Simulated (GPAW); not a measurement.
# X-ray absorption near the K edge of As

As, cubic, space group Pm3̄m (No. 221); a = 2.704 Å. Nearest to the absorbing atom are six As at 2.70 Å. The As K edge was computed with LDA in GPAW, from dipole transitions into the empty bands. One of the 12 atoms of the repeated cell carries a core hole, and the excited electron sits in the lowest empty state. Each line is drawn as a Gaussian of 2.14 eV full width that widens to 3.5 eV at 25 eV.

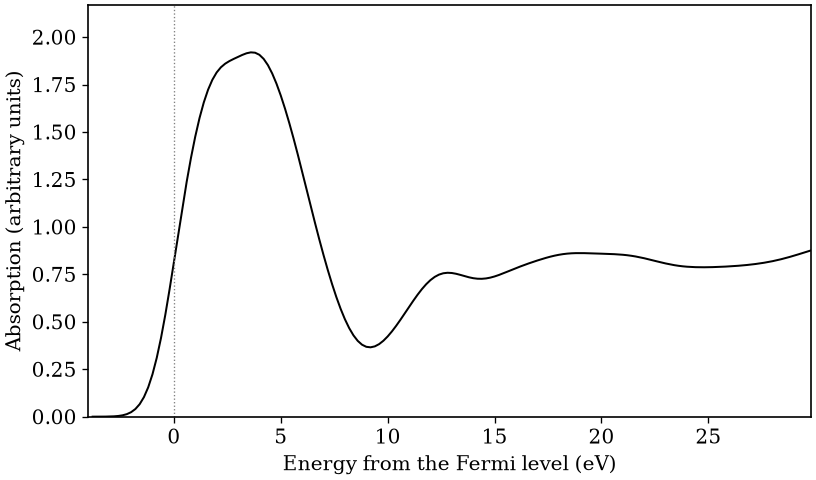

The curve peaks 3.6 eV above the Fermi level, with others at 12.8 eV and 19.0 eV (39 % and 45 % of its height). It climbs through half its greatest height at 0.2 eV. With holes 6.6 Å apart the shape may not be converged with the size of the cell. As normally takes another structure (R3̄m).

What the underlying runs cost (GPAW, LDA, As, cutoff 430 eV), all on 4 MPI ranks of Arm Neoverse V2, shared host:

| run | atoms | k-mesh | spectrum's k-mesh | empty bands | core hole | wall time |
| --- | --- | --- | --- | --- | --- | --- |
| SCF | 1 | 9×9×9 | – | – | – | 2.6 s |
| core-level spectrum | 12 | 5×4×5 | 5×4×5 | 144 | XCH | 3.2 min |
